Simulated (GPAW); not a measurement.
# Near-edge structure at the Al K edge of AlAs (F-43m), part 2 of 3

Aim: the dependence of the Al K near-edge features of AlAs (F-43m) on volume.

GPAW 26.7.0; X-ray absorption from dipole matrix elements to empty bands, plane-wave PAW PBE.

So far. Step 2 (The field without a hole): The mesh shows a gap of 1.43 eV, so the hole is first treated in a charged cell, without the excited electron.

### Step 4. Spectrum with FCH, Al atom 2

The holes are 5.7 Å apart. In GPAW the data set carries the hole's charge, so charge=0 means a charged cell and charge=-1 a neutral one. The excited electron is left out and a uniform background balances the charge. After the field has converged, empty bands are computed with the density fixed and the dipole matrix elements are summed.

The absorber has 4 As at 2.45 Å (tetrahedral, site symmetry -43m).

xas.py

```python
import numpy as np
from ase import Atoms
from ase.parallel import parprint, paropen
from gpaw import GPAW, PW, FermiDirac, Mixer, MixerDif, setup_paths
from gpaw.test import gen
setup_paths.insert(0, '.')
gen('Al', name='fch1s', xcname='PBE', corehole=(1, 0, 1), write_xml=True)
from gpaw.mpi import world
world.barrier()

atoms = Atoms('As4Al4',
    cell=[[0, 0, 5.6608],
     [5.6608, 0, 0],
     [0, 5.6608, 0]],
    scaled_positions=[[0.75, 0.75, 0.75],
     [0.75, 0.25, 0.25],
     [0.25, 0.25, 0.75],
     [0.25, 0.75, 0.25],
     [0, 0, 0],
     [0, 0.5, 0.5],
     [0.5, 0.5, 0],
     [0.5, 0, 0.5]],
    pbc=True)
atoms.calc = calc = GPAW(legacy_gpaw=True, mode=PW(430, force_complex_dtype=True), xc='PBE', setups={4: 'fch1s'},
    kpts={'size': (3, 3, 3), 'gamma': True}, occupations=FermiDirac(0.02),
    charge=0, mixer=Mixer(0.1, 5, 50), maxiter=150,
    convergence={'density': 0.0001, 'eigenstates': 1e-6}, txt='scf.txt')
energy = atoms.get_potential_energy() + calc.get_reference_energy()
ef = calc.get_fermi_level()
out = dict(energy=energy, fermi=ef, forces=atoms.get_forces().tolist())
parprint(f'all-electron energy {energy:.4f} eV, Fermi level {ef:.4f} eV')
ev = np.array([[calc.get_eigenvalues(k, s) for k in range(len(calc.get_ibz_k_points()))] for s in range(calc.get_number_of_spins())])
out['homo'], out['lumo'], out['counts'] = ev[ev < ef].max(), ev[ev > ef].min(), sorted(set((ev < ef).sum((0, 2)).tolist()))
out['filled'] = (ev[:, 0] < ef).sum(1).tolist()

from ase.units import Ha
from gpaw.xas import dipole_matrix_elements
nb = int(calc.get_number_of_electrons() / 2) + 111
top, nb = nb, nb + 8 + nb // 12
nscf = calc.fixed_density(kpts={'size': (4, 4, 4), 'gamma': True}, nbands=nb,
    convergence={'bands': top, 'eigenstates': 5e-3}, maxiter=60, txt='nscf.txt')
cell = atoms.cell.array
ops = [cell.T @ U.T @ np.linalg.inv(cell.T) for U in nscf.wfs.kd.symmetry.op_scc]
filled = [16]  # bands filled in the ground state, by spin
E = np.arange(-6, 34, 0.1)
fwhm = np.interp(E, [4, 25], [0.9, 3.5])
Y, X, zero, highest = 0, 0, 1e9, 1e9
for spin in range(nscf.get_number_of_spins()):
    wfs = nscf.wfs
    mine = wfs.bd.get_slice()  # this rank's bands
    A = dipole_matrix_elements(wfs.setups[4])
    eps = np.zeros((wfs.kd.nibzkpts, nb))
    d = np.zeros((3, A.shape[1], wfs.kd.nibzkpts, nb), complex)
    for kpt in wfs.kpt_u:
        if kpt.s == spin and 4 in kpt.P_ani:
            eps[kpt.k, mine] = kpt.eps_n * Ha
            d[:, :, kpt.k, mine] = (kpt.weight * wfs.nspins / 2) ** 0.5 * np.inner(A, kpt.P_ani[4])
    world.sum(eps)
    world.sum(d)
    T = np.einsum('amkn,bmkn->abkn', d, d.conj()).real
    T = sum(np.einsum('ai,ijkn,bj->abkn', R, T, R) for R in ops) / len(ops)
    empty = np.ones_like(eps, bool) & (np.arange(nb) >= filled[spin])
    zero, highest = min(zero, eps[empty].min()), min(highest, eps[:, top - 1].min())
    lines = [(eps, T, empty)] if spin == 0 else lines + [(eps, T, empty)]
for eps, T, empty in lines:
    f = np.einsum('aakn->akn', T).reshape(3, -1)
    x = eps.ravel() - zero
    w = np.interp(x, E, fwhm) / 2.35482
    g = np.exp(-0.5 * ((E[:, None] - x) / w) ** 2) / (w * (2 * np.pi) ** 0.5)
    Y = Y + (f * empty.ravel()) @ g.T
    X = X + (f * ~empty.ravel()) @ g.T
out.update(E=E.round(2).tolist(), xas=Y.tolist(), xes=X.tolist(), zero=zero, valid=highest - zero, nk=len(eps), nb=nb)
for i in range(0, len(E), 10):
    parprint(f'{E[i]:7.2f}', *(f'{v:10.3e}' for v in Y[:, i]))
import json
with paropen('out.json', 'w') as f:
    json.dump(out, f)
```

Started as:

```bash
OMP_NUM_THREADS=1 mpirun -n 4 gpaw python xas.py
```

Numbers of over 12 decimals in the logs are rounded to 6 here.

The program printed:

```text
Input parameters:
  convergence: {density: 0.0001,
                eigenstates: 1e-06}
  kpts: {gamma: True,
         size: (3, 3, 3)}
  maxiter: 150
  mixer: {backend: pulay,
          beta: 0.1,
          method: separate,
          nmaxold: 5,
          weight: 50}
  mode: {ecut: 430.0,
         force_complex_dtype: True,
         name: pw}
  occupations: {fixmagmom: False,
                name: fermi-dirac,
                width: 0.02}
  setups: {4: fch1s}
  xc: PBE

Initialize ...

[... PAW data sets ...]

Reference energy: -270845.383253  # eV

Spin-paired calculation

[... convergence settings ...]
Symmetries present (total): 24
  [... symmetry matrices ...]

27 k-points: 3 x 3 x 3 Monkhorst-Pack grid
4 k-points in the irreducible part of the Brillouin zone
       k-points in crystal coordinates                weights
   0:     0.00000000    0.00000000    0.00000000          1/27
   1:     0.33333333    0.00000000    0.00000000          6/27
   2:     0.33333333    0.33333333    0.00000000         12/27
   3:     0.33333333    0.33333333    0.33333333          8/27

Wave functions: Plane wave expansion
  Cutoff energy: 430.000 eV
  Number of coefficients (min, max): 3659, 3743
  Pulay-stress correction: 0.000000 eV/Ang^3 (de/decut=0.000000)
  Using FFTW library
  Wavefunction extrapolation:
    Improved wavefunction reuse through dual PAW basis

Occupation numbers: Fermi-Dirac:
  width: 0.0200  # eV

Eigensolver
   Davidson(niter=2)

Densities:
  Coarse grid: 28*28*28 grid
  Fine grid: 56*56*56 grid
  Total Charge: 1.000000

Density mixing:
  Method: separate
  Backend: pulay
  Linear mixing parameter: 0.1
  old densities: 5
  Width of damping distribution: 1.1
  Damping of long wavelength oscillations: 50

[... Hamiltonian set-up ...]
Number of atoms: 8
Number of atomic orbitals: 32
Number of bands in calculation: 24
Number of valence electrons: 32
Bands to converge: occupied

... initialized

Initializing position-dependent things.

Density initialized from atomic densities
Creating initial wave functions:
  24 bands from LCAO basis set

                    As
           As
         Al
             As
              Al
                  As
                Al
       Al

Atomic positions and initial magnetic moments

Positions:
   0 As     4.245600    4.245600    4.245600    ( 0.0000,  0.0000,  0.0000)
   1 As     1.415200    1.415200    4.245600    ( 0.0000,  0.0000,  0.0000)
   2 As     1.415200    4.245600    1.415200    ( 0.0000,  0.0000,  0.0000)
   3 As     4.245600    1.415200    1.415200    ( 0.0000,  0.0000,  0.0000)
   4 Al     0.000000    0.000000    0.000000    ( 0.0000,  0.0000,  0.0000)
   5 Al     2.830400    2.830400    0.000000    ( 0.0000,  0.0000,  0.0000)
   6 Al     2.830400    0.000000    2.830400    ( 0.0000,  0.0000,  0.0000)
   7 Al     0.000000    2.830400    2.830400    ( 0.0000,  0.0000,  0.0000)

Unit cell:
           periodic     x           y           z      points  spacing
  1. axis:    yes    0.000000    0.000000    5.660800    28     0.2022
  2. axis:    yes    5.660800    0.000000    0.000000    28     0.2022
  3. axis:    yes    0.000000    5.660800    0.000000    28     0.2022

  Lengths:   5.660800   5.660800   5.660800
  Angles:   90.000000  90.000000  90.000000

Effective grid spacing dv^(1/3) = 0.2022

iter:   1   -53.045244
iter:   2   -52.024552   -2.02  -0.76
iter:   3   -51.239324   -1.60  -0.83
iter:   4   -51.247448   -2.64  -1.03
iter:   5   -51.259461   -2.63  -1.27
iter:   6   -51.255656c  -3.15  -1.84
iter:   7   -51.250773c  -3.01  -2.01
iter:   8   -51.246317c  -3.37  -2.09
iter:   9   -51.242967c  -4.22  -2.25
iter:  10   -51.242967c  -5.64  -3.28
iter:  11   -51.242963c  -7.09c -3.43
iter:  12   -51.242963c  -7.08c -3.53
iter:  13   -51.242962c  -7.58c -3.67
iter:  14   -51.242963c  -7.80c -3.83
iter:  15   -51.242963c  -8.36c -4.06c

Converged after 15 iterations.

Dipole moment: (-0.000000, -0.000000, -0.000000) |e|*Ang

Energy contributions relative to reference atoms: (reference = -270845.383253)

Kinetic:        +44.718510
Potential:      -54.638293
External:        +0.000000
XC:             -41.247550
Entropy (-ST):   -0.000000
Local:           -0.075631
SIC:             +0.000000
--------------------------
Free energy:    -51.242963
Extrapolated:   -51.242963

Showing only first 2 kpts
 Kpt  Band  Eigenvalues  Occupancy
  0    14      4.26209    2.00000
  0    15      4.26209    2.00000
  0    16      5.31893    0.00000
  0    17      5.73974    0.00000

  1    14      3.47327    2.00000
  1    15      3.47327    2.00000
  1    16      5.97868    0.00000
[...]
Fermi level: 4.74812

Gap: 1.057 eV
Transition (v -> c):
  (s=0, k=0, n=15, [0.00, 0.00, 0.00]) -> (s=0, k=0, n=16, [0.00, 0.00, 0.00])
No difference between direct/indirect transitions

Forces in eV/Ang:
  0 As    0.29437    0.29437    0.29437
  1 As   -0.29437   -0.29437    0.29437
  2 As   -0.29437    0.29437   -0.29437
  3 As    0.29437   -0.29437   -0.29437
  4 Al    0.00000   -0.00000    0.00000
  5 Al   -0.00000    0.00000   -0.00000
  6 Al    0.00000   -0.00000   -0.00000
  7 Al   -0.00000   -0.00000    0.00000
Scalar-relativistic atomic PBE calculation for Al (Aluminium, Z=13)
Core hole in 1s state (1s occupation: 1.0)
450 radial gridpoints.
|------------------------------------------------|
|------------------------------------------------|
[... the atom generator's iteration count ...]

Energy contributions:
-------------------------
Kinetic:     +184.765236
XC:           -14.896209
Potential:   -354.468924
-------------------------
Total:       -184.599897

state      eigenvalue         ekin         rmax
-----------------------------------------------
1s^1.0 :   -60.636300    82.700333        0.077
2s^2.0 :    -5.219564    12.417049        0.471
2p^6.0 :    -3.893803    12.090812        0.390
3s^2.0 :    -0.681863     1.698318        1.791
3p^1.0 :    -0.434383     1.289297        2.020
-----------------------------------------------
(units: Bohr and Hartree)

Generating PAW setup
Kinetic energy of the core from tauc = 180.397025
Cutoffs:
rc(s)=2.050
rc(p)=2.050
rc(d)=2.050
rc(vbar)=1.845
rc(comp)=2.050
rc(nct)=2.050

Kinetic energy of the core states: 180.079303
Charge: 1.0
Core electrons: 9.0
Valence electrons: 3.0
Pseudo-core charge: 0.164936
Shape function alpha=2.380
Pseudo-electron charge 3.417904
state    eigenvalue         norm
--------------------------------
3s(2) :    -0.681863     1.122160
*s    :     0.318137
3p(1) :    -0.434383     1.008647
*p    :     0.565617
*d    :     0.000000
--------------------------------

Diagonalizing with gridspacing h=0.050

state   all-electron     PAW
-------------------------------
3s:      -0.681863    -0.682021
3p:      -0.434383    -0.434559
*d:                   -0.135907
*f:                   -0.021975
-------------------------------
all-electron energy -270896.6262 eV, Fermi level 4.7481 eV
[...]
31.00  6.069e-06  6.069e-06  6.069e-06
  32.00  5.912e-06  5.912e-06  5.912e-06
  33.00  5.640e-06  5.640e-06  5.640e-06
```

The job ended after 24 s (4 MPI ranks of Arm Neoverse V2, shared host; peak memory 0.24 GiB; 95 s of CPU time).

The Al K spectrum, Al atom 2, full core hole (charged cell) (energy from the lowest empty level; intensity scaled to a mean of 1 over the first 20 eV):

```
E (eV)  intensity
  -2.0       0.00
  -0.5       0.00
   1.0       0.74
   2.5       1.49
   4.0       2.45
   5.5       0.90
   7.0       1.12
   8.5       0.67
  10.0       0.88
  11.5       1.20
  13.0       1.18
  14.5       0.68
  16.0       0.67
  17.5       0.77
  19.0       0.74
  20.5       0.75
  22.0       0.69
  23.5       0.65
  25.0       0.70
  26.5       0.73
  28.0       0.74
  29.5       0.79
```

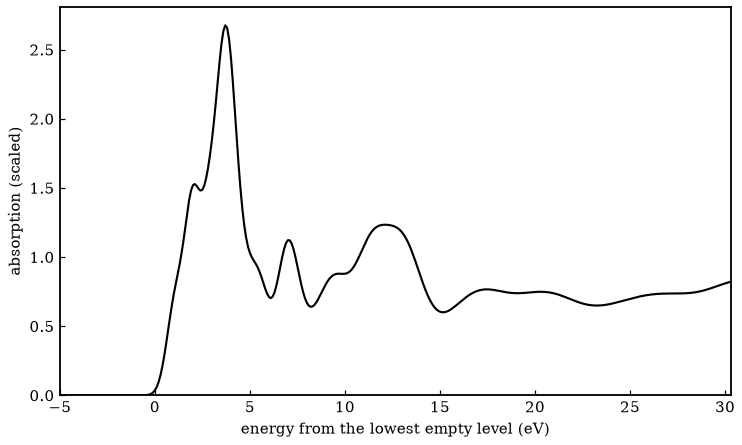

The Al K edge, Al atom 2, full core hole (charged cell): main maxima at 2.1, 3.7 and 12.1 eV.

Main maxima below 24 eV (height): 2.1 eV (1.53), 3.7 eV (2.68), 7.0 eV (1.12), 12.1 eV (1.23) and 17.5 eV (0.77). A K edge sees empty p states on the absorber.

The hole costs E(hole) − E(ground) = 1566.31 eV, and the lowest empty level of the hole cell on the spectrum's mesh lies at 5.06 eV, which puts the zero at 1571.37 eV. One term is added: -13.99 eV, since the hole is spin-paired here and a spin-polarised one costs that much less in the free atom (computed apart). The photon energy is then 1557.38 eV. The tabulated edge of the element is 1559 eV. The functional and the charged cell's background leave an error of a few eV in such absolute values.

### Step 5. Supercell without a hole, the energy reference

The cell changes for the next run, so it gets a reference energy of its own.

The cell differs from the one that the last finished run ended in (a 5.661 → 5.545 Å, b 5.661 → 5.545 Å, c 5.661 → 5.545 Å).

scf.py

```python
import numpy as np
from ase import Atoms
from ase.parallel import parprint, paropen
from gpaw import GPAW, PW, FermiDirac, Mixer, MixerDif, setup_paths
from gpaw.test import gen
setup_paths.insert(0, '.')
gen('Al', name='nch1s', xcname='PBE', corehole=(1, 0, 0), write_xml=True)
from gpaw.mpi import world
world.barrier()

atoms = Atoms('As4Al4',
    cell=[[0, 0, 5.54524104],
     [5.54524104, 0, 0],
     [0, 5.54524104, 0]],
    scaled_positions=[[0.75, 0.75, 0.75],
     [0.75, 0.25, 0.25],
     [0.25, 0.25, 0.75],
     [0.25, 0.75, 0.25],
     [0, 0, 0],
     [0, 0.5, 0.5],
     [0.5, 0.5, 0],
     [0.5, 0, 0.5]],
    pbc=True)
atoms.calc = calc = GPAW(legacy_gpaw=True, mode=PW(430, force_complex_dtype=True), xc='PBE', setups={4: 'nch1s'},
    kpts={'size': (3, 3, 3), 'gamma': True}, occupations=FermiDirac(0.02),
    charge=0, mixer=Mixer(0.1, 5, 50), maxiter=150,
    convergence={'density': 0.0001, 'eigenstates': 1e-6}, txt='scf.txt')
energy = atoms.get_potential_energy() + calc.get_reference_energy()
ef = calc.get_fermi_level()
out = dict(energy=energy, fermi=ef, forces=atoms.get_forces().tolist())
parprint(f'all-electron energy {energy:.4f} eV, Fermi level {ef:.4f} eV')
ev = np.array([[calc.get_eigenvalues(k, s) for k in range(len(calc.get_ibz_k_points()))] for s in range(calc.get_number_of_spins())])
out['homo'], out['lumo'], out['counts'] = ev[ev < ef].max(), ev[ev > ef].min(), sorted(set((ev < ef).sum((0, 2)).tolist()))
out['filled'] = (ev[:, 0] < ef).sum(1).tolist()
import json
with paropen('out.json', 'w') as f:
    json.dump(out, f)
```

Started as:

```bash
OMP_NUM_THREADS=1 mpirun -n 4 gpaw python scf.py
```

The program printed:

```text
Input parameters:
  convergence: {density: 0.0001,
                eigenstates: 1e-06}
  kpts: {gamma: True,
         size: (3, 3, 3)}
  maxiter: 150
  mixer: {backend: pulay,
          beta: 0.1,
          method: separate,
          nmaxold: 5,
          weight: 50}
  mode: {ecut: 430.0,
         force_complex_dtype: True,
         name: pw}
  occupations: {fixmagmom: False,
                name: fermi-dirac,
[...]
3s(2) :    -0.284901     1.047805
*s    :     0.715099
3p(1) :    -0.099662     0.998886
*p    :     0.900338
*d    :     0.000000
--------------------------------

Diagonalizing with gridspacing h=0.050

state   all-electron     PAW
-------------------------------
3s:      -0.284901    -0.284982
3p:      -0.099662    -0.099717
*d:                    0.026616
*f:                    0.063447
-------------------------------
all-electron energy -272462.5601 eV, Fermi level 5.3471 eV
[key lines of the parts left out:]
Converged after 13 iterations.
Dipole moment: (-0.000000, -0.000000, -0.000000) |e|*Ang
Free energy:    -36.972397
Fermi level: 5.34708
```

Elapsed: 5.5 s, on 4 MPI ranks; peak memory 0.2 GiB.

Reference energy: -272462.560 eV with the cores included.

### Step 6. Spectrum with FCH, Al atom 2

Shorter bonds are expected to push antibonding states and scattering resonances up, and longer ones down; the cell is scaled to test that.

Changed against the first core-hole run: volume scale from 1 to 0.94.

Changes to xas.py since step 4:

```diff
@@ -11,5 +11,5 @@
 atoms = Atoms('As4Al4',
-    cell=[[0, 0, 5.6608],
-     [5.6608, 0, 0],
-     [0, 5.6608, 0]],
+    cell=[[0, 0, 5.54524104],
+     [5.54524104, 0, 0],
+     [0, 5.54524104, 0]],
     scaled_positions=[[0.75, 0.75, 0.75],
@@ -37,3 +37,3 @@
 from gpaw.xas import dipole_matrix_elements
-nb = int(calc.get_number_of_electrons() / 2) + 111
+nb = int(calc.get_number_of_electrons() / 2) + 104
 top, nb = nb, nb + 8 + nb // 12
```

Started as:

```bash
OMP_NUM_THREADS=1 mpirun -n 4 gpaw python xas.py
```

The program printed:

```text
Input parameters:
  convergence: {density: 0.0001,
                eigenstates: 1e-06}
  kpts: {gamma: True,
         size: (3, 3, 3)}
  maxiter: 150
  mixer: {backend: pulay,
          beta: 0.1,
          method: separate,
          nmaxold: 5,
          weight: 50}
  mode: {ecut: 430.0,
         force_complex_dtype: True,
         name: pw}
  occupations: {fixmagmom: False,
                name: fermi-dirac,
[...]
*p    :     0.565617
*d    :     0.000000
--------------------------------

Diagonalizing with gridspacing h=0.050

state   all-electron     PAW
-------------------------------
3s:      -0.681863    -0.682021
3p:      -0.434383    -0.434559
*d:                   -0.135907
*f:                   -0.021975
-------------------------------
all-electron energy -270896.9533 eV, Fermi level 5.3313 eV
[...]
32.00  6.039e-06  6.039e-06  6.039e-06
  33.00  5.869e-06  5.869e-06  5.869e-06
[key lines of the parts left out:]
Converged after 15 iterations.
Dipole moment: (-0.000000, -0.000000, -0.000000) |e|*Ang
Free energy:    -51.570002
Fermi level: 5.33126
```

Elapsed: 25 s, on 4 MPI ranks; peak memory 0.23 GiB; 1.7 min of CPU time.

```
E (eV)  first run  this run
  -2.0       0.00      0.00
  -1.0       0.00      0.00
   0.0       0.04      0.08
   1.0       0.74      0.79
   2.0       1.52      1.38
   3.0       1.85      1.87
   4.0       2.45      2.22
   5.0       1.03      1.02
   6.0       0.71      0.67
   7.0       1.12      1.10
   8.0       0.67      0.72
   9.0       0.80      0.75
  10.0       0.88      0.86
  11.0       1.08      0.97
  12.0       1.23      1.21
  13.0       1.18      1.27
  14.0       0.85      1.07
  15.0       0.60      0.71
  16.0       0.67      0.66
  17.0       0.76      0.74
  18.0       0.76      0.77
  19.0       0.74      0.74
  20.0       0.75      0.73
  21.0       0.74      0.74
  22.0       0.69      0.71
  23.0       0.65      0.66
  24.0       0.66      0.63
  25.0       0.70      0.65
  26.0       0.73      0.70
  27.0       0.74      0.74
  28.0       0.74      0.74
  29.0       0.76      0.73
  30.0       0.81      0.75
```

The scaled spectrum changes by 8 % r.m.s. The highest intensity below 16 eV goes from 3.7 eV (2.68) to 3.7 eV (2.49).

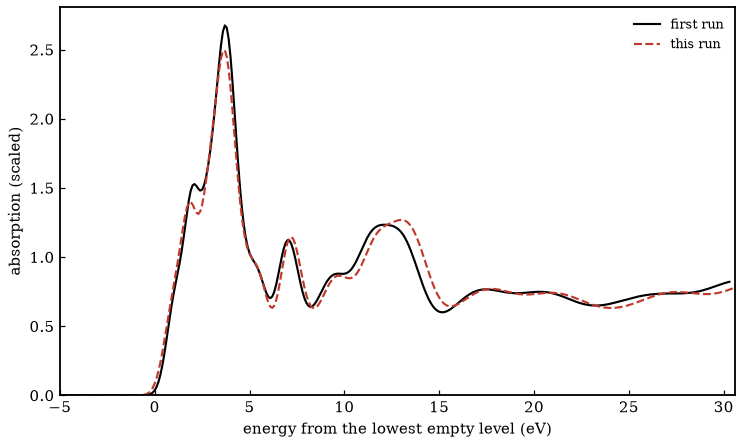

The effect of the change (volume scale from 1 to 0.94).

The photon energy of the zero moves by +0.07 eV.

### Step 7. Reference energy of the supercell

The cell changes for the next run, so it gets a reference energy of its own.

The cell differs from the one that the last finished run ended in (a 5.545 → 5.604 Å, b 5.545 → 5.604 Å, c 5.545 → 5.604 Å).

Changes to scf.py since step 5:

```diff
@@ -11,5 +11,5 @@
 atoms = Atoms('As4Al4',
-    cell=[[0, 0, 5.54524104],
-     [5.54524104, 0, 0],
-     [0, 5.54524104, 0]],
+    cell=[[0, 0, 5.60361629],
+     [5.60361629, 0, 0],
+     [0, 5.60361629, 0]],
     scaled_positions=[[0.75, 0.75, 0.75],
```

Started as:

```bash
OMP_NUM_THREADS=1 mpirun -n 4 gpaw python scf.py
```

The program printed:

```text
Input parameters:
  convergence: {density: 0.0001,
                eigenstates: 1e-06}
  kpts: {gamma: True,
         size: (3, 3, 3)}
  maxiter: 150
  mixer: {backend: pulay,
          beta: 0.1,
          method: separate,
          nmaxold: 5,
          weight: 50}
  mode: {ecut: 430.0,
         force_complex_dtype: True,
         name: pw}
  occupations: {fixmagmom: False,
                name: fermi-dirac,
[...]
3s(2) :    -0.284901     1.047805
*s    :     0.715099
3p(1) :    -0.099662     0.998886
*p    :     0.900338
*d    :     0.000000
--------------------------------

Diagonalizing with gridspacing h=0.050

state   all-electron     PAW
-------------------------------
3s:      -0.284901    -0.284982
3p:      -0.099662    -0.099717
*d:                    0.026616
*f:                    0.063447
-------------------------------
all-electron energy -272462.7976 eV, Fermi level 5.0506 eV
[key lines of the parts left out:]
Converged after 13 iterations.
Dipole moment: (0.000000, 0.000000, -0.000000) |e|*Ang
Free energy:    -37.209954
Fermi level: 5.05063
```

It took 5.1 s on 4 MPI ranks; peak memory 0.2 GiB.

Reference energy: -272462.798 eV with the cores included.

[end of part 2 of 3]

[Banner, clock and machine lines of the logs are left out without a mark of their own.]

[Logs are printed without paths, hosts, clocks, repeated set-up lines and the standing remarks that a program may print on its own settings, such as how far it seeks lower states.]

[Hosts, paths, dates, database ids (printed as entryN), source tags and the programs' standing remarks are cut or masked in the printed files.]

[Lists of maxima count a maximum above −3 eV only where it reaches 4 % of the highest in the window and stands out from its surroundings by 2 % of it (1.5 % where it reaches 55 %); shoulders and weaker maxima are passed over, and of the rest the first, up to two pre-edge ones and the few strongest are named.]
